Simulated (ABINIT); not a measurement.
# Electron bands of KF

Carobbiite (KF) (space group Fm3̄m, No. 225), a = 5.344 Å. These bands were calculated in ABINIT with the LDA functional (a plane-wave cutoff of 980 eV). Dots are the computed points. Zero is the top of the valence band.

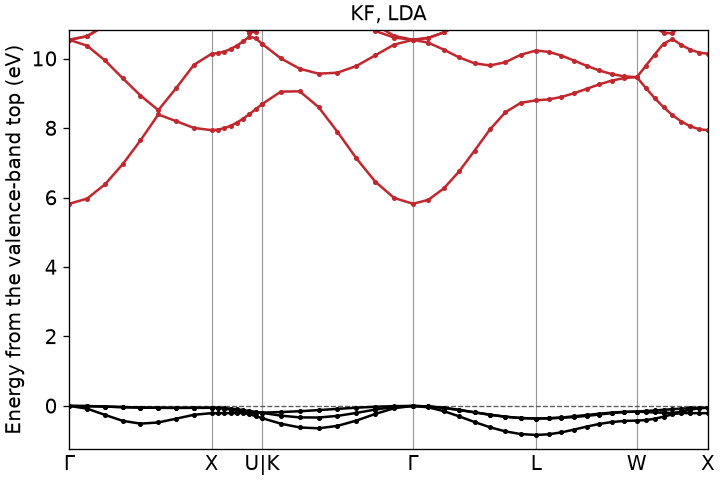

Both band edges lie at Γ on this path. The gap is 5.82 eV and direct on this path, to within 0.01 eV. The top valence bands (3 of them) reach down to −0.8 eV. Gaps from LDA tend to fall short of measured ones, often by a third or more.

Measured cost of this study's runs, whether or not they are used above (ABINIT, LDA, KF, 2 atoms, cutoff 36 Ha), all on 4 MPI ranks of Arm Neoverse N1, shared host:

| run | k-mesh | wall time |
| --- | --- | --- |
| SCF | 6×6×6 | 10 s |
| bands | – | 16 s |

Each time is that of one step. Some steps read the files of earlier runs, which need not all be listed here.
